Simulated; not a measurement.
# Geometry relaxation, with input and output: CsGeBr3 (part 1 of 3)

System: CsGeBr3 (P1, 10 atoms in the cell).
Method: DFT PBE, scalar-relativistic, plane waves, PAW, no spin polarisation.

The structure was made by a generator, so it may or may not be a known phase.

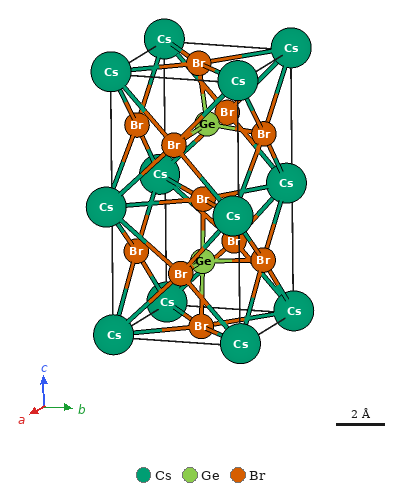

Fig. 1: The structure as given in the input (ball-and-stick view of the cell of the calculation, seen slightly off an axis). An atom can appear more than once, as a periodic image.

### Key numbers

- outcome: converged
- space group (tolerance 0.01 Å): P1 (1)
- electrons treated: 88
- free energy: −36641.6617 eV
- Fermi energy: 2.875 eV
- gap on the k-point mesh: 3.01 eV
- pressure: −0.03 GPa
- final volume: 447.94 Å³
- largest force (length of the vector) at the end: 0.030 eV/Å
- final cell: a = 6.768 Å, b = 5.569 Å, c = 12.343 Å, α = 85.54°, β = 91.47°, γ = 75.22°
- hardware: 1 thread of Arm Neoverse N1, 60 GiB of memory available, shared host
- wall time: 4.2 min
- peak memory: 0.64 GiB

### Input
```yaml
crystal:
  lattice:
    - [4.0648441423, 2.3799593658, 3.485618498]
    - [-4.0316490135, 2.3179284655, 3.4886848229]
    - [-0.0742455422, -9.1455713628, 6.8051378802]
  atoms:
    - { symbol: Cs, position: [0.0120905382, 0.0086088302, 0.0107577542] }
    - { symbol: Cs, position: [0.009613376, -0.0405953899, 0.4942444106] }
    - { symbol: Ge, position: [0.5392461538, 0.5170634532, 0.248453813] }
    - { symbol: Ge, position: [0.5183209198, 0.5529050087, 0.7695427669] }
    - { symbol: Br, position: [0.500968018, 0.9781503162, 0.2635973773] }
    - { symbol: Br, position: [0.4641766326, 0.9776660955, 0.7388555205] }
    - { symbol: Br, position: [0.521099379, 0.5173792005, 0.4825902715] }
    - { symbol: Br, position: [0.4883482789, 0.4790702786, 0.9933492816] }
    - { symbol: Br, position: [0.9671684381, 0.524183024, 0.2549956413] }
    - { symbol: Br, position: [0.9789682854, 0.4855692027, 0.7436131728] }
basis:
  ecutwfc: 420
kpoints:
  mp_grid: { grid: [2, 2, 1] }
hamiltonian:
  xc: pbe
scf:
  occupations: { method: gaussian, width: 0.1 }
  lower_state_search: "off"
output:
  forces: true
  stress: true
  eigenvalues: true
relax:
  adjacent_minimum: "off"
  f_tol: 0.025
  max_steps: 60
  cell: { stress_tol: 0.25 }
```

Run as:
```bash
dft run input.yaml --threads 1 --pin off --max-ram 2560MiB --backend cpu --events-out ev --progress --plain --runs-dir out
```

### Log
```
Engine: dft, aarch64-unknown-linux-gnu
Pseudopotentials: kind: paw
Pseudopotential: Cs, paw, valence charge 9, recommended cutoff 420 eV (normal), Cs.paw
Pseudopotential: Ge, paw, valence charge 14, recommended cutoff 420 eV (normal), Ge.paw
Pseudopotential: Br, paw, valence charge 7, recommended cutoff 420 eV (normal), Br.paw
Functional definition: PBE
  parameter kappa = 0.804
  parameter beta = 0.06672455060314922
  exchange = pbe_x(kappa = kappa, mu = beta*pi^2/3)
  correlation = pbe_c(beta = beta)
Crystal: 10 atoms, lattice volume = 387.612 Å³
Basis set: ecut = 420 eV, 7575 PW (Γ), exchange–correlation on 80×80×160 points (8 copies of the dense FFT grid, shifted against one another)
Bands: 54, of which v1, the nominal top of the filled ones, is band 44 counted from 1 (43 counted from 0)
Symmetry: 1 space group operations
Space group: P1 (ITA 1), of the structure as read, at distance tolerance 7.3e-5 Å
k-points: 4
Non-local potential: Cs, projectors of the file, l = 0: 3, l = 1: 2, l = 2: 2, l = 3: 2
Non-local potential: Ge, projectors of the file, l = 0: 2, l = 1: 2, l = 2: 3, l = 3: 1
Non-local potential: Br, projectors of the file, l = 0: 2, l = 1: 2, l = 2: 2
PAW form: soft (Blöchl's): semilocal exchange-correlation on the pseudo side does not see the compensation charge
PAW one-centre angular grid: Cs, 194 points (default); XC on 64 Gauss nodes
PAW one-centre angular grid: Ge, 590 points (default); XC on 64 Gauss nodes
PAW one-centre angular grid: Br, 110 points (default); XC on 64 Gauss nodes
Initial density: superposition of atomic densities (neutral atoms: chi_scale 0, normalization atom), corrected by the library's trained network
Initial wavefunctions: pseudopotential atomic-orbital guess
Functional: x = pbe(κ = 0.804, μ = 0.2195149727645171), c = pbe(β = 0.06672455060314922)
SCF iter   1: F=—  HF=-36640.833208 eV  |F-HF|=—  |Δ(HF+E_count)|=         —  Δρ=3.39e-3  dr2=5.52e-2  ethr=1.77e-3  ⟨swp⟩=11.5  Hψ=1085  notcnv=0
preconditioner: auto → Resta (q_TF=auto, 2.131 Å⁻¹)  ε∞=3.3  [insulator: Δε(μ)=1.536 eV  Ē_g=9.994 eV  σ=0.100 eV  W_gap=1.00  n_scr=54 (ndim 8)  ℏωp=15.1 eV  f_vac=0.063  D(μ)=0.00/eV (n_scr^D=0)  ε∞_Penn≈3.3]
SCF iter   2: F=—  HF=-36640.820935 eV  |F-HF|=—  |Δ(HF+E_count)|=   1.23e-2  Δρ=1.60e-3  dr2=8.45e-3  ethr=6.27e-5  ⟨swp⟩=2.0  Hψ=380  notcnv=0
SCF iter   3: F=—  HF=-36640.820948 eV  |F-HF|=—  |Δ(HF+E_count)|=   1.34e-5  Δρ=4.57e-4  dr2=8.06e-4  ethr=9.61e-6  ⟨swp⟩=2.0  Hψ=270  notcnv=0
SCF iter   4: F=—  HF=-36640.821216 eV  |F-HF|=—  |Δ(HF+E_count)|=   2.68e-4  Δρ=1.06e-4  dr2=6.74e-5  ethr=9.16e-7  ⟨swp⟩=2.2  Hψ=374  notcnv=0
SCF iter   5: F=—  HF=-36640.821148 eV  |F-HF|=—  |Δ(HF+E_count)|=   6.72e-5  Δρ=4.01e-5  dr2=8.93e-6  ethr=7.65e-8  ⟨swp⟩=2.0  Hψ=374  notcnv=0
SCF iter   6: F=—  HF=-36640.821150 eV  |F-HF|=—  |Δ(HF+E_count)|=   1.04e-6  Δρ=1.16e-5  dr2=7.01e-7  ethr=1.02e-8  ⟨swp⟩=2.0  Hψ=374  notcnv=0
SCF iter   7: F=—  HF=-36640.821150 eV  |F-HF|=—  |Δ(HF+E_count)|=   2.63e-7  Δρ=4.42e-6  dr2=1.35e-7  ethr=1.14e-10  ⟨swp⟩=13.5  Hψ=1207  notcnv=0
SCF iter   8: F=-36640.821150 eV  HF=-36640.821150 eV  |F-HF|=2.59e-9  |Δ(HF+E_count)|=   9.39e-8  Δρ=1.26e-6  dr2=1.35e-8  ethr=1.14e-10  ⟨swp⟩=4.0  Hψ=712  notcnv=0
SCF 1 converged in 8 iterations: F = -36640.821150 eV  dr2 = 1.35e-8
  greatest PAW one-centre occupation: 0.999 electrons in one spin orbital (limit 2), on the Ge atom at site 2 (counted from 0), in its partial waves of l = 2
relax step   1: F+E_penalty+E_count = -36640.82114988 eV  Δ(F+E_penalty+E_count) = +0.000e0 eV  max|allowed force component| = 1.040e0 eV/Å  Δτ_max = 0.0000 Å  P = +0.826 GPa  Ω = 387.612 Å³  (8 SCF iters, dr2 threshold 1.00e-7 eV, accepted)
Crystal: 10 atoms, lattice volume = 404.230 Å³
Basis set: ecut = 420 eV, 7909 PW (Γ), exchange–correlation on 80×80×160 points (8 copies of the dense FFT grid, shifted against one another)
Initial density: handed on by an earlier stage of this run
Initial wavefunctions: those handed on with the density
iter 1 solved again at ethr=1.12e-4 eV; its pass at ethr=3.10e-3 eV (dr2=9.82e-2 eV) is discarded
SCF iter   1: F=—  HF=-36641.143808 eV  |F-HF|=—  |Δ(HF+E_count)|=         —  Δρ=5.23e-3  dr2=1.00e-1  ethr=1.12e-4  ⟨swp⟩=2.5  Hψ=1267  notcnv=0
preconditioner: auto → Resta (q_TF=auto, 2.116 Å⁻¹)  ε∞=3.2  [insulator: Δε(μ)=1.631 eV  Ē_g=9.919 eV  σ=0.100 eV  W_gap=1.00  n_scr=54 (ndim 8)  ℏωp=14.8 eV  f_vac=0.075  D(μ)=0.00/eV (n_scr^D=0)  ε∞_Penn≈3.2]
SCF iter   2: F=—  HF=-36641.121382 eV  |F-HF|=—  |Δ(HF+E_count)|=   2.24e-2  Δρ=2.48e-3  dr2=1.95e-2  ethr=1.12e-4  ⟨swp⟩=2.0  Hψ=422  notcnv=0
SCF iter   3: F=—  HF=-36641.118444 eV  |F-HF|=—  |Δ(HF+E_count)|=   2.94e-3  Δρ=5.88e-4  dr2=1.96e-3  ethr=2.21e-5  ⟨swp⟩=2.2  Hψ=352  notcnv=0
SCF iter   4: F=—  HF=-36641.118319 eV  |F-HF|=—  |Δ(HF+E_count)|=   1.26e-4  Δρ=2.09e-4  dr2=2.63e-4  ethr=2.23e-6  ⟨swp⟩=2.0  Hψ=392  notcnv=0
SCF iter   5: F=—  HF=-36641.118174 eV  |F-HF|=—  |Δ(HF+E_count)|=   1.45e-4  Δρ=7.12e-5  dr2=2.73e-5  ethr=2.98e-7  ⟨swp⟩=2.0  Hψ=392  notcnv=0
SCF iter   6: F=—  HF=-36641.118186 eV  |F-HF|=—  |Δ(HF+E_count)|=   1.25e-5  Δρ=1.92e-5  dr2=2.61e-6  ethr=3.10e-8  ⟨swp⟩=2.0  Hψ=392  notcnv=0
SCF iter   7: F=-36641.118187 eV  HF=-36641.118187 eV  |F-HF|=8.86e-8  |Δ(HF+E_count)|=   4.50e-7  Δρ=6.04e-6  dr2=2.38e-7  ethr=1.14e-9  ⟨swp⟩=12.0  Hψ=1086  notcnv=0
SCF 2 converged in 7 iterations: F = -36641.118187 eV  dr2 = 2.38e-7
relax step   2: F+E_penalty+E_count = -36641.11818672 eV  Δ(F+E_penalty+E_count) = -2.970e-1 eV  max|allowed force component| = 6.695e-1 eV/Å  Δτ_max = 0.1992 Å  P = +0.286 GPa  Ω = 404.230 Å³  energy of the carried Pulay correction = -8.731e-4 eV  (7 SCF iters, dr2 threshold 1.00e-6 eV, accepted)
[... from here on the SCF iterations and repeated set-up lines of each step are left out, up to the last step ...]
SCF 3 converged in 7 iterations: F = -36641.361484 eV  dr2 = 4.15e-7
relax step   3: F+E_penalty+E_count = -36641.36148356 eV  Δ(F+E_penalty+E_count) = -2.433e-1 eV  max|allowed force component| = 1.175e-1 eV/Å  Δτ_max = 0.1786 Å  P = +0.321 GPa  Ω = 429.652 Å³  energy of the carried Pulay correction = -2.140e-3 eV  (7 SCF iters, dr2 threshold 1.00e-6 eV, accepted)
SCF 4 converged in 7 iterations: F = -36641.407209 eV  dr2 = 7.56e-8
relax step   4: F+E_penalty+E_count = -36641.40720902 eV  Δ(F+E_penalty+E_count) = -4.573e-2 eV  max|allowed force component| = 2.632e-1 eV/Å  Δτ_max = 0.1448 Å  P = -0.197 GPa  Ω = 454.889 Å³  energy of the carried Pulay correction = -3.323e-3 eV  (7 SCF iters, dr2 threshold 8.62e-7 eV, accepted)
SCF 5 converged in 7 iterations: F = -36641.435093 eV  dr2 = 1.12e-7
relax step   5: F+E_penalty+E_count = -36641.43509334 eV  Δ(F+E_penalty+E_count) = -2.788e-2 eV  max|allowed force component| = 1.087e-1 eV/Å  Δτ_max = 0.1121 Å  P = -0.098 GPa  Ω = 462.326 Å³  energy of the carried Pulay correction = -3.659e-3 eV  (7 SCF iters, dr2 threshold 1.00e-6 eV, accepted)
SCF 6 converged in 7 iterations: F = -36641.473431 eV  dr2 = 3.18e-7
relax step   6: F+E_penalty+E_count = -36641.47343091 eV  Δ(F+E_penalty+E_count) = -3.834e-2 eV  max|allowed force component| = 9.286e-2 eV/Å  Δτ_max = 0.1960 Å  P = -0.174 GPa  Ω = 466.256 Å³  energy of the carried Pulay correction = -3.833e-3 eV  (7 SCF iters, dr2 threshold 7.38e-7 eV, accepted)
SCF 7 converged in 7 iterations: F = -36641.500844 eV  dr2 = 2.25e-7
relax step   7: F+E_penalty+E_count = -36641.50084353 eV  Δ(F+E_penalty+E_count) = -2.741e-2 eV  max|allowed force component| = 1.044e-1 eV/Å  Δτ_max = 0.1949 Å  P = -0.087 GPa  Ω = 458.579 Å³  energy of the carried Pulay correction = -3.490e-3 eV  (7 SCF iters, dr2 threshold 5.39e-7 eV, accepted)
SCF 8 converged in 7 iterations: F = -36641.534445 eV  dr2 = 1.16e-7
relax step   8: F+E_penalty+E_count = -36641.53444509 eV  Δ(F+E_penalty+E_count) = -3.360e-2 eV  max|allowed force component| = 1.228e-1 eV/Å  Δτ_max = 0.1379 Å  P = +0.057 GPa  Ω = 445.513 Å³  energy of the carried Pulay correction = -2.892e-3 eV  (7 SCF iters, dr2 threshold 6.81e-7 eV, accepted)
SCF 9 converged in 7 iterations: F = -36641.552864 eV  dr2 = 9.59e-8
relax step   9: F+E_penalty+E_count = -36641.55286350 eV  Δ(F+E_penalty+E_count) = -1.842e-2 eV  max|allowed force component| = 1.304e-1 eV/Å  Δτ_max = 0.1627 Å  P = +0.076 GPa  Ω = 443.235 Å³  energy of the carried Pulay correction = -2.786e-3 eV  (7 SCF iters, dr2 threshold 9.43e-7 eV, accepted)
SCF 10 converged in 7 iterations: F = -36641.575449 eV  dr2 = 8.74e-8
relax step  10: F+E_penalty+E_count = -36641.57544882 eV  Δ(F+E_penalty+E_count) = -2.259e-2 eV  max|allowed force component| = 1.288e-1 eV/Å  Δτ_max = 0.1313 Å  P = -0.028 GPa  Ω = 445.089 Å³  energy of the carried Pulay correction = -2.872e-3 eV  (7 SCF iters, dr2 threshold 1.00e-6 eV, accepted)
SCF 11 converged in 7 iterations: F = -36641.590487 eV  dr2 = 1.66e-7
relax step  11: F+E_penalty+E_count = -36641.59048698 eV  Δ(F+E_penalty+E_count) = -1.504e-2 eV  max|allowed force component| = 9.282e-2 eV/Å  Δτ_max = 0.1679 Å  P = +0.015 GPa  Ω = 447.476 Å³  energy of the carried Pulay correction = -2.983e-3 eV  (7 SCF iters, dr2 threshold 1.00e-6 eV, accepted)
SCF 12 converged in 7 iterations: F = -36641.602471 eV  dr2 = 5.40e-8
relax step  12: F+E_penalty+E_count = -36641.60247109 eV  Δ(F+E_penalty+E_count) = -1.198e-2 eV  max|allowed force component| = 6.868e-2 eV/Å  Δτ_max = 0.1354 Å  P = -0.020 GPa  Ω = 445.259 Å³  energy of the carried Pulay correction = -2.880e-3 eV  (7 SCF iters, dr2 threshold 5.38e-7 eV, accepted)
SCF 13 converged in 6 iterations: F = -36641.610899 eV  dr2 = 1.15e-7
relax step  13: F+E_penalty+E_count = -36641.61089880 eV  Δ(F+E_penalty+E_count) = -8.428e-3 eV  max|allowed force component| = 4.620e-2 eV/Å  Δτ_max = 0.0641 Å  P = -0.026 GPa  Ω = 445.620 Å³  energy of the carried Pulay correction = -2.897e-3 eV  (6 SCF iters, dr2 threshold 2.95e-7 eV, accepted)
SCF 14 converged in 7 iterations: F = -36641.615465 eV  dr2 = 1.05e-7
relax step  14: F+E_penalty+E_count = -36641.61546473 eV  Δ(F+E_penalty+E_count) = -4.566e-3 eV  max|allowed force component| = 2.960e-2 eV/Å  Δτ_max = 0.1073 Å  P = -0.010 GPa  Ω = 443.024 Å³  energy of the carried Pulay correction = -2.776e-3 eV  (7 SCF iters, dr2 threshold 1.33e-7 eV, accepted)
SCF 15 converged in 7 iterations: F = -36641.616949 eV  dr2 = 7.12e-9
relax step  15: F+E_penalty+E_count = -36641.61694888 eV  Δ(F+E_penalty+E_count) = -1.484e-3 eV  max|allowed force component| = 2.472e-2 eV/Å  Δτ_max = 0.0448 Å  P = +0.015 GPa  Ω = 442.936 Å³  energy of the carried Pulay correction = -2.772e-3 eV  (7 SCF iters, dr2 threshold 5.48e-8 eV, accepted)
SCF 16 converged in 7 iterations: F = -36641.617932 eV  dr2 = 1.81e-9
relax step  16: F+E_penalty+E_count = -36641.61793217 eV  Δ(F+E_penalty+E_count) = -9.833e-4 eV  max|allowed force component| = 1.431e-2 eV/Å  Δτ_max = 0.0255 Å  P = +0.011 GPa  Ω = 442.989 Å³  energy of the carried Pulay correction = -2.774e-3 eV  (7 SCF iters, accepted)
SCF 17 converged in 8 iterations: F = -36641.618604 eV  dr2 = 1.66e-9
relax step  17: F+E_penalty+E_count = -36641.61860442 eV  Δ(F+E_penalty+E_count) = -6.723e-4 eV  max|allowed force component| = 3.935e-2 eV/Å  Δτ_max = 0.0476 Å  P = +0.002 GPa  Ω = 442.554 Å³  energy of the carried Pulay correction = -2.754e-3 eV  (8 SCF iters, accepted)
SCF 18 converged in 6 iterations: F = -36641.619262 eV  dr2 = 5.18e-8
relax step  18: F+E_penalty+E_count = -36641.61926215 eV  Δ(F+E_penalty+E_count) = -6.577e-4 eV  max|allowed force component| = 1.561e-2 eV/Å  Δτ_max = 0.0359 Å  P = -0.011 GPa  Ω = 441.953 Å³  energy of the carried Pulay correction = -2.726e-3 eV  (6 SCF iters, dr2 threshold 9.68e-8 eV, accepted)
SCF 19 converged in 8 iterations: F = -36641.645867 eV  dr2 = 1.34e-10
relax step  19: F+E_penalty+E_count = -36641.64586682 eV  Δ(F+E_penalty+E_count) = -2.660e-2 eV  max|allowed force component| = 1.353e-2 eV/Å  Δτ_max = 0.0000 Å  P = +0.102 GPa  Ω = 441.953 Å³  stress off target by 2.63e-1 GPa  SCF on the basis re-selected at this cell (its energy is not comparable with the rows above)  (8 SCF iters)
SCF 20 converged in 7 iterations: F = -36641.652961 eV  dr2 = 7.20e-8
relax step  20: F+E_penalty+E_count = -36641.65296098 eV  Δ(F+E_penalty+E_count) = -7.094e-3 eV  max|allowed force component| = 1.892e-2 eV/Å  Δτ_max = 0.0948 Å  P = +0.040 GPa  Ω = 444.491 Å³  energy of the carried Pulay correction = -1.159e-4 eV  (7 SCF iters, dr2 threshold 1.73e-7 eV, accepted)
SCF 21 converged in 9 iterations: F = -36641.661422 eV  dr2 = 1.40e-9
relax step  21: F+E_penalty+E_count = -36641.66142191 eV  Δ(F+E_penalty+E_count) = -8.461e-3 eV  max|allowed force component| = 2.466e-2 eV/Å  Δτ_max = 0.1948 Å  P = -0.032 GPa  Ω = 447.937 Å³  energy of the carried Pulay correction = -2.804e-4 eV  (9 SCF iters, accepted)
Basis set: ecut = 420 eV, 8773 PW (Γ), exchange–correlation on 96×80×180 points (8 copies of the dense FFT grid, shifted against one another)
iter 1 solved again at ethr=6.71e-7 eV; its pass at ethr=3.10e-3 eV (dr2=5.90e-4 eV) is discarded
```
